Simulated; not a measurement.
# BaZnPF seen along its three axes

BaZnPF in the tetragonal space group P4/nmm; a = 4.099 Å and c = 9.346 Å. The picture shows the structure after relaxing cell and atoms with PBEsol.

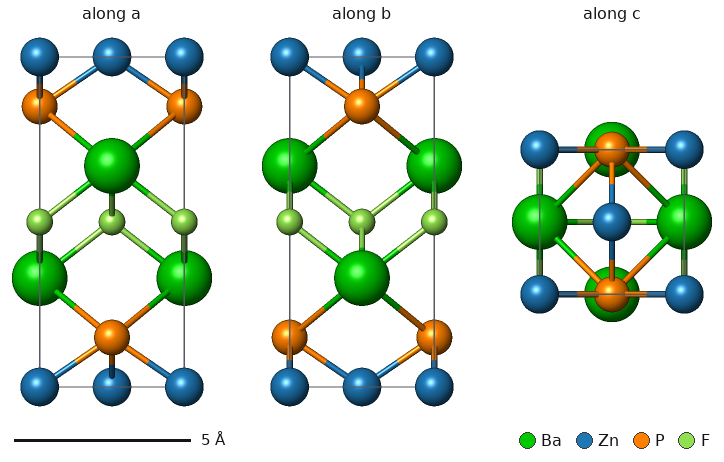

Down c the outline of the cell is a square, 4.10 Å on a side. The other two views show the cell's height c = 9.35 Å.

Atoms that lie behind one another merge in such a view: the 23 balls drawn show at 15 places down a, 15 places down b and 9 places down c.

Measured cost: 15 s on 8 threads of Arm Neoverse V2, shared host (cell relaxation, PBEsol, BaZnPF, 8 atoms, k-mesh 7×7×3, cutoff 420 eV).
